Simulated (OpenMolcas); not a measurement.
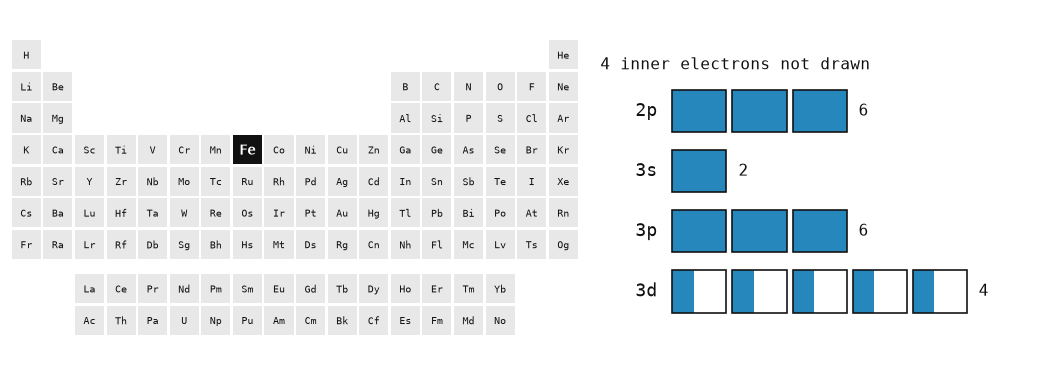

Fig. 1: Left, the place of iron in the periodic table; right, the outer shells of the leading configuration of the lowest level: a box for each of the 2l + 1 orbitals, shaded by the share of the shell that is filled, with the electron count at the right.

## Multiconfigurational calculation for Fe⁴⁺

- system: Fe⁴⁺, among 6 point charges of −2 e at 1.92 Å, octahedron (Oh), whose field is part of the energies.
- method: state-averaged SS-CASPT2, IPEA shift 0.25, imaginary shift 0.1 hartree, closed shells 3s 3p correlated, active space 4 electrons in the shell 3d, basis ANO-RCC-VDZP, DKH2 scalar Hamiltonian, spin-orbit coupling by RASSI with atomic mean-field integrals (OpenMolcas)

**Input file**
```
&GATEWAY
Coord
1

Fe 0.0 0.0 0.0
Basis=ANO-RCC-VDZP
Group=XYZ
NoMove
AngMom=0.0 0.0 0.0
AMFI
XField
3 Angstrom 0
1.920000 0.000000 0.000000 -2.000000
0.000000 1.920000 0.000000 -2.000000
0.000000 0.000000 1.920000 -2.000000
&SEWARD
&RASSCF
FileOrb=start.orb
Symmetry=1
Spin=5
nActEl=4 0 0
Inactive=3 6
Ras2=5 0
CIRoot=5 5 1
SDav=5
CIMx=300
Iter=120 100
PrWF=0.3
OrbListing=Nothing
MaxOrb=0
>>> COPY $Project.JobIph JOB001
&RASSCF
FileOrb=start.orb
Symmetry=1
Spin=3
nActEl=4 0 0
Inactive=3 6
Ras2=5 0
CIRoot=45 45 1
SDav=45
CIMx=300
Iter=120 100
PrWF=0.3
OrbListing=Nothing
MaxOrb=0
>>> COPY $Project.JobIph JOB002
&RASSCF
FileOrb=start.orb
Symmetry=1
Spin=1
nActEl=4 0 0
Inactive=3 6
Ras2=5 0
CIRoot=50 50 1
SDav=50
CIMx=300
Iter=120 100
PrWF=0.3
OrbListing=Nothing
MaxOrb=0
>>> COPY $Project.JobIph JOB003
&RASSI
NrOfJobIphs=3 5 45 50
1 2 3 4 5
1 2 3 4 5 6 7 8 9 10 11 12 13 14 15 16 17 18 19 20 21 22 23 24 25 26 27
28 29 30 31 32 33 34 35 36 37 38 39 40 41 42 43 44 45
1 2 3 4 5 6 7 8 9 10 11 12 13 14 15 16 17 18 19 20 21 22 23 24 25 26 27
28 29 30 31 32 33 34 35 36 37 38 39 40 41 42 43 44 45 46 47 48 49 50
IphNames
JOB001
JOB002
JOB003
EJob
SpinOrbit
DIPRint=1.0
SOCoupling=1000.0
Subsets=2
Property=9
'ANGMOM' 1 'ANGMOM' 2 'ANGMOM' 3 'MLTPL  1' 1 'MLTPL  1' 2 'MLTPL  1' 3
'AMFI' 1 'AMFI' 2 'AMFI' 3
SOProperty=3
'ANGMOM' 1 'ANGMOM' 2 'ANGMOM' 3
>>> COPY JOB001 $Project.JobIph
&CASPT2
Multistate=5 1 2 3 4 5
NoMult
Frozen=2 3
IPEA=0.25
Imaginary=0.1
MaxIter=60
WThr=0.0 0.3 0.05
PrWF=0.5
NoMix
>>> COPY JOB002 $Project.JobIph
&CASPT2
Multistate=45 1 2 3 4 5 6 7 8 9 10 11 12 13 14 15 16 17 18 19 20 21 22
23 24 25 26 27 28 29 30 31 32 33 34 35 36 37 38 39 40 41 42 43 44 45
NoMult
Frozen=2 3
IPEA=0.25
Imaginary=0.1
MaxIter=60
WThr=0.0 0.3 0.05
PrWF=0.5
NoMix
>>> COPY JOB003 $Project.JobIph
&CASPT2
Multistate=50 1 2 3 4 5 6 7 8 9 10 11 12 13 14 15 16 17 18 19 20 21 22
23 24 25 26 27 28 29 30 31 32 33 34 35 36 37 38 39 40 41 42 43 44 45 46
47 48 49 50
NoMult
Frozen=2 3
IPEA=0.25
Imaginary=0.1
MaxIter=60
WThr=0.0 0.3 0.05
PrWF=0.5
NoMix
```

The file start.orb holds starting orbitals from an earlier step. A driver script formed the levels outside the program, from RASSI's spin-orbit matrix and the CASPT2 energies (for multi-state variants, the effective Hamiltonian), averaged over the components of each term or state. The log and the time are those of the CASPT2 step.

Hardware: 1 thread of AMD EPYC (Zen 5), 450 GiB of memory available, shared host.

Command:
```bash
OMP_NUM_THREADS=1 MOLCAS_MEM=1689 MOLCAS_PROJECT=a pymolcas a.inp > a.log  # once for each step of the input, in one work folder
```

**The program's output (extracts)**
```
--- CASPT2 ---
Orbital specifications:
      -----------------------

      Symmetry species                           1   2
                                                ag  au
      Frozen orbitals                            2   3
      Inactive orbitals                          1   3
      Active orbitals                            5   0
      Secondary orbitals                         7  13
      Deleted orbitals                           0   0
      Number of basis functions                 15  19
Type of calculation                        SS-CASPT2
      Fock operator                              state-specific
      IPEA shift                                 0.25
      Real shift                                 0.00
      Imaginary shift                            0.10
      The input orbitals will be transformed to quasi-canonical
Reference energy:       -1280.7370962541
      E2 (Non-variational):      -0.2304851701
      Shift correction:          -0.0000487089
      E2 (Variational):          -0.2305338791
      Total energy:           -1280.9676301332
      Residual norm:              0.0000002671
      Reference weight:           0.96902
      Contributions to the CASPT2 correlation energy
      Active & Virtual Only:         -0.0250204291
      One Inactive Excited:          -0.1144391160
      Two Inactive Excited:          -0.0910256251
Reference energy:       -1280.7370962541
      E2 (Non-variational):      -0.2304643319
      Shift correction:          -0.0000486794
      E2 (Variational):          -0.2305130113
      Total energy:           -1280.9676092655
      Residual norm:              0.0000002596
      Reference weight:           0.96903
      Contributions to the CASPT2 correlation energy
      Active & Virtual Only:         -0.0250205303
      One Inactive Excited:          -0.1144176098
      Two Inactive Excited:          -0.0910261919
::    CASPT2 Root  1     Total energy:  -1280.96763013
::    CASPT2 Root  2     Total energy:  -1280.96760927
::    CASPT2 Root  3     Total energy:  -1280.95519653
::    CASPT2 Root  4     Total energy:  -1280.95519653
::    CASPT2 Root  5     Total energy:  -1280.95519309
--- CASPT2 ---
Orbital specifications:
      -----------------------

      Symmetry species                           1   2
                                                ag  au
      Frozen orbitals                            2   3
      Inactive orbitals                          1   3
      Active orbitals                            5   0
      Secondary orbitals                         7  13
      Deleted orbitals                           0   0
      Number of basis functions                 15  19
Type of calculation                        SS-CASPT2
      Fock operator                              state-specific
      IPEA shift                                 0.25
      Real shift                                 0.00
      Imaginary shift                            0.10
      The input orbitals will be transformed to quasi-canonical
Reference energy:       -1280.6191786845
      E2 (Non-variational):      -0.2317504768
      Shift correction:          -0.0000521742
      E2 (Variational):          -0.2318026510
      Total energy:           -1280.8509813355
      Residual norm:              0.0000000927
      Reference weight:           0.96862
      Contributions to the CASPT2 correlation energy
      Active & Virtual Only:         -0.0244792413
      One Inactive Excited:          -0.1201849493
      Two Inactive Excited:          -0.0870862861
Reference energy:       -1280.6191786845
      E2 (Non-variational):      -0.2317199090
      Shift correction:          -0.0000521978
      E2 (Variational):          -0.2317721068
      Total energy:           -1280.8509507912
      Residual norm:              0.0000000940
      Reference weight:           0.96863
      Contributions to the CASPT2 correlation energy
      Active & Virtual Only:         -0.0244811133
      One Inactive Excited:          -0.1201577476
      Two Inactive Excited:          -0.0870810481
::    CASPT2 Root  1     Total energy:  -1280.85098134
::    CASPT2 Root  2     Total energy:  -1280.85095079
::    CASPT2 Root  3     Total energy:  -1280.85098211
::    CASPT2 Root  4     Total energy:  -1280.84668676
::    CASPT2 Root  5     Total energy:  -1280.84640629
::    CASPT2 Root  6     Total energy:  -1280.84207915
::    CASPT2 Root  7     Total energy:  -1280.84215181
::    CASPT2 Root  8     Total energy:  -1280.84208449
::    CASPT2 Root  9     Total energy:  -1280.84478136
::    CASPT2 Root 10     Total energy:  -1280.84474843
::    CASPT2 Root 11     Total energy:  -1280.84474762
::    CASPT2 Root 12     Total energy:  -1280.83613877
::    CASPT2 Root 13     Total energy:  -1280.83658641
::    CASPT2 Root 14     Total energy:  -1280.83649921
::    CASPT2 Root 15     Total energy:  -1280.83921399
::    CASPT2 Root 16     Total energy:  -1280.83139079
::    CASPT2 Root 17     Total energy:  -1280.83155671
::    CASPT2 Root 18     Total energy:  -1280.83148118
::    CASPT2 Root 19     Total energy:  -1280.82641711
::    CASPT2 Root 20     Total energy:  -1280.81846147
::    CASPT2 Root 21     Total energy:  -1280.81816020
::    CASPT2 Root 22     Total energy:  -1280.81847153
::    CASPT2 Root 23     Total energy:  -1280.81914703
::    CASPT2 Root 24     Total energy:  -1280.81925350
::    CASPT2 Root 25     Total energy:  -1280.81870644
::    CASPT2 Root 26     Total energy:  -1280.81889334
::    CASPT2 Root 27     Total energy:  -1280.81871575
::    CASPT2 Root 28     Total energy:  -1280.80871529
::    CASPT2 Root 29     Total energy:  -1280.80874539
::    CASPT2 Root 30     Total energy:  -1280.80878964
--- CASPT2 ---
Orbital specifications:
      -----------------------

      Symmetry species                           1   2
                                                ag  au
      Frozen orbitals                            2   3
      Inactive orbitals                          1   3
      Active orbitals                            5   0
      Secondary orbitals                         7  13
      Deleted orbitals                           0   0
      Number of basis functions                 15  19
Type of calculation                        SS-CASPT2
      Fock operator                              state-specific
      IPEA shift                                 0.25
      Real shift                                 0.00
      Imaginary shift                            0.10
      The input orbitals will be transformed to quasi-canonical
Reference energy:       -1280.5589435238
      E2 (Non-variational):      -0.2332087967
      Shift correction:          -0.0000527167
      E2 (Variational):          -0.2332615134
      Total energy:           -1280.7922050372
      Residual norm:              0.0000000676
      Reference weight:           0.96829
      Contributions to the CASPT2 correlation energy
      Active & Virtual Only:         -0.0229185203
      One Inactive Excited:          -0.1271590491
      Two Inactive Excited:          -0.0831312274
Reference energy:       -1280.5589435238
      E2 (Non-variational):      -0.2334983898
      Shift correction:          -0.0000529704
      E2 (Variational):          -0.2335513602
      Total energy:           -1280.7924948840
      Residual norm:              0.0000000659
      Reference weight:           0.96821
      Contributions to the CASPT2 correlation energy
      Active & Virtual Only:         -0.0229816141
      One Inactive Excited:          -0.1273079221
      Two Inactive Excited:          -0.0832088536
::    CASPT2 Root  1     Total energy:  -1280.79220504
::    CASPT2 Root  2     Total energy:  -1280.79249488
::    CASPT2 Root  3     Total energy:  -1280.79292958
::    CASPT2 Root  4     Total energy:  -1280.79232911
::    CASPT2 Root  5     Total energy:  -1280.79297834
::    CASPT2 Root  6     Total energy:  -1280.78743202
::    CASPT2 Root  7     Total energy:  -1280.79175597
::    CASPT2 Root  8     Total energy:  -1280.79176976
::    CASPT2 Root  9     Total energy:  -1280.79175530
::    CASPT2 Root 10     Total energy:  -1280.78899124
::    CASPT2 Root 11     Total energy:  -1280.78669842
::    CASPT2 Root 12     Total energy:  -1280.78665577
::    CASPT2 Root 13     Total energy:  -1280.78685819
::    CASPT2 Root 14     Total energy:  -1280.77662153
::    CASPT2 Root 15     Total energy:  -1280.77658737
::    CASPT2 Root 16     Total energy:  -1280.77660714
::    CASPT2 Root 17     Total energy:  -1280.78077192
::    CASPT2 Root 18     Total energy:  -1280.78086591
::    CASPT2 Root 19     Total energy:  -1280.76535882
::    CASPT2 Root 20     Total energy:  -1280.76529672
::    CASPT2 Root 21     Total energy:  -1280.76387362
::    CASPT2 Root 22     Total energy:  -1280.76805720
::    CASPT2 Root 23     Total energy:  -1280.75853203
::    CASPT2 Root 24     Total energy:  -1280.74735007
::    CASPT2 Root 25     Total energy:  -1280.74757129
::    CASPT2 Root 26     Total energy:  -1280.73177425
::    CASPT2 Root 27     Total energy:  -1280.73165069
::    CASPT2 Root 28     Total energy:  -1280.73149537
::    CASPT2 Root 29     Total energy:  -1280.70860382
::    CASPT2 Root 30     Total energy:  -1280.70921800
```

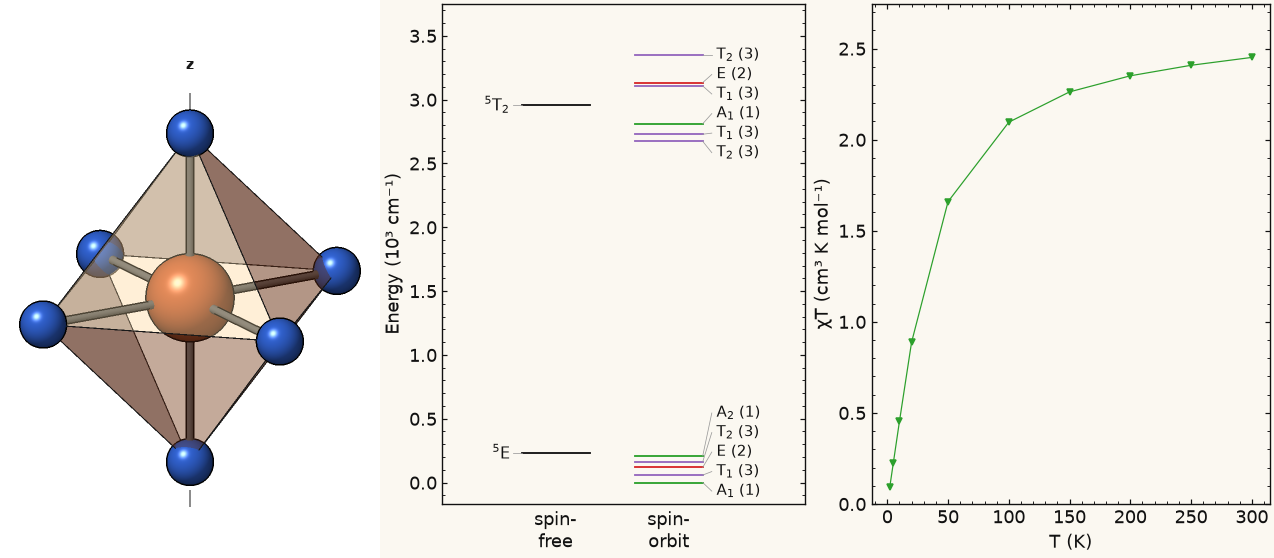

Fig. 2: Fe⁴⁺ (3d⁴) among 6 point charges of −2 e at 1.92 Å, arranged as: octahedron (Oh), with its levels and susceptibility. Labels give the representation in O, Td, D4 or D3 as the site allows (double group for half-integer spin) where it could be assigned and, in brackets, the degeneracy; spin-free states, where drawn, share the zero of the spin-orbit levels. Powder susceptibility by Van Vleck's formula. The ground level is A₁, non-degenerate, 100 % from states of spin multiplicity 5. The next level lies at 59 cm⁻¹ (T₁). The lowest spin-free state is ⁵E, from the free-ion D term; of the same spin there follows at 2,730 cm⁻¹ (⁵T₂) above it. χT is 0.0906 cm³ K mol⁻¹ at 2 K and 2.45 at 300 K, an effective moment of 4.43 μB.

**Results in brief**

- outcome: converged; degenerate states are split by up to 326 cm⁻¹
- energy of the lowest spin-free term: −1280.96762 hartree
- energy of the lowest spin-orbit level: −1280.96867 hartree
- CASPT2 correlation energy: −0.2305 hartree
- largest spread among components of a term: 326.0 cm⁻¹
- lowest reference weight: 0.957
- wall time: 4.6 s

**Notes**

The components of ¹T1, which symmetry makes degenerate, are split by 326 cm⁻¹ in CASPT2, and those of 11 more by over 50 cm⁻¹. This is an artefact; the levels of such states rest on averages and are uncertain by about as much. To bear in mind: orbital doublet at a regular site, Jahn-Teller distortion not allowed for; point charges lack covalency, field too small at true ligand charges; small active space favours high spin, ground spin may be wrong.
